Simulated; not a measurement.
# Neighbours in Ca₃GeN, shell by shell

Ca₃GeN in the cubic space group Pm3̄m, with a = 4.754 Å. This is the relaxed structure, by PBEsol.

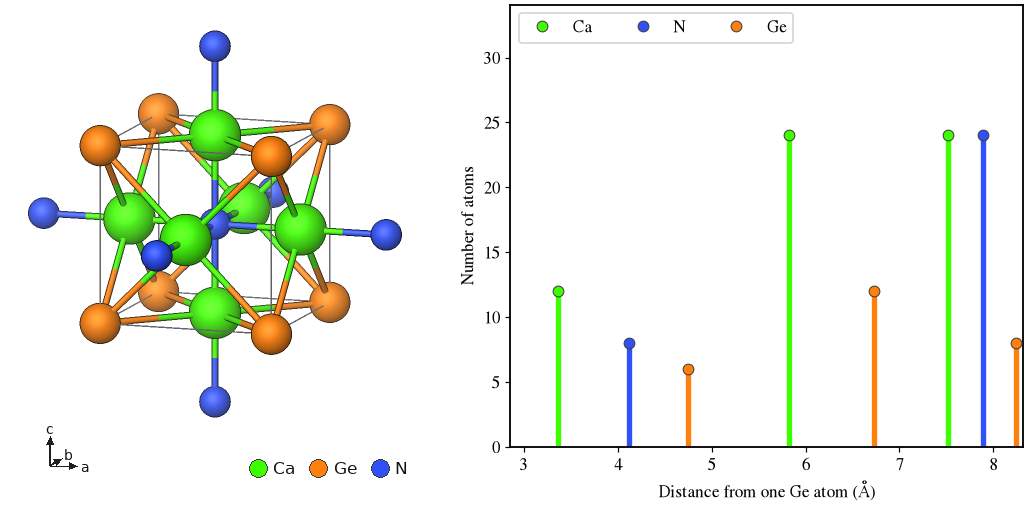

Counting outward from one Ge, the atoms come in shells: 12 Ca at 3.36 Å, 8 N at 4.12 Å, 6 Ge at 4.75 Å and 24 Ca at 5.82 Å. These are the distances at which a pair distribution function of the crystal peaks. The nearest other Ge atoms lie 4.75 Å away, 1.41 times as far as the first shell.

| distance (Å) | element | atoms |
| --- | --- | --- |
| 3.362 | Ca | 12 |
| 4.117 | N | 8 |
| 4.754 | Ge | 6 |
| 5.823 | Ca | 24 |
| 6.724 | Ge | 12 |
| 7.517 | Ca | 24 |
| 7.884 | N | 24 |
| 8.235 | Ge | 8 |

Run time: 6.4 s on 4 threads of AMD EPYC 7R43 (Zen 3), shared host (cell relaxation, PBEsol, Ca3GeN, 5 atoms, k-mesh 8×8×8, cutoff 420 eV).
